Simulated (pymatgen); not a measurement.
# Two forms of ZnCu₂SiSe₄ told apart by their powder lines

ZnCu₂SiSe₄ is shown here in two structures: orthorhombic Pmn2₁ with a = 7.834 Å, b = 6.844 Å and c = 6.511 Å, and tetragonal I4̄ with a = 5.619 Å and c = 11.110 Å; both cells were computed by DFT. Both patterns are computed, not measured: kinematic X-ray intensities for Cu Kα radiation (1.5418 Å) from 0° to 35°, with B factors of 0.3 to 0.5 Å² and neutral spherical atoms. Lines under 1 % of the strongest are left out.

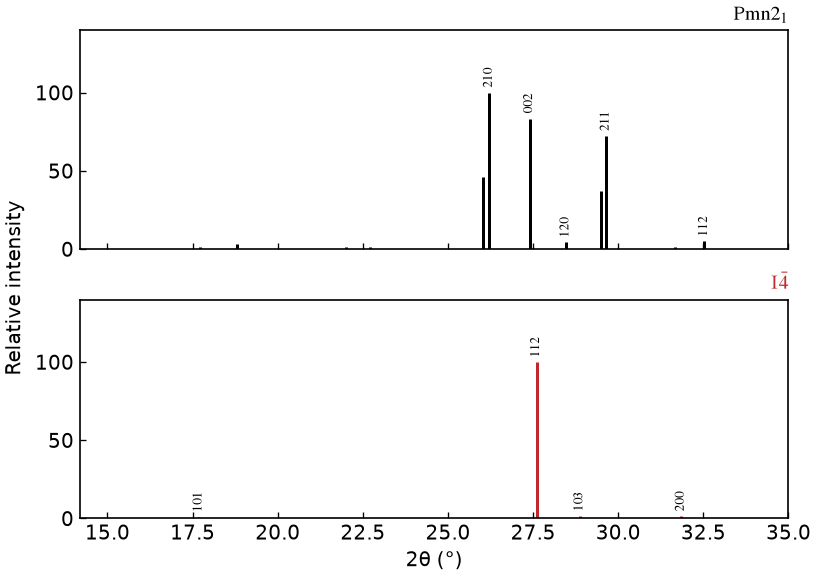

A line at 26.21° (100 %) points to Pmn2₁: I4̄ has none within 0.6° of it. The Pmn2₁ form takes 21.8 Å³ an atom, the I4̄ form 21.9 Å³. The simulation doesn't tell which of the two is stable.

What the underlying runs cost (pymatgen, X-ray powder pattern, ZnCu2SiSe4): 2 runs, 1.5 to 1.6 s each, on 1 thread of Arm Neoverse V1, shared host.
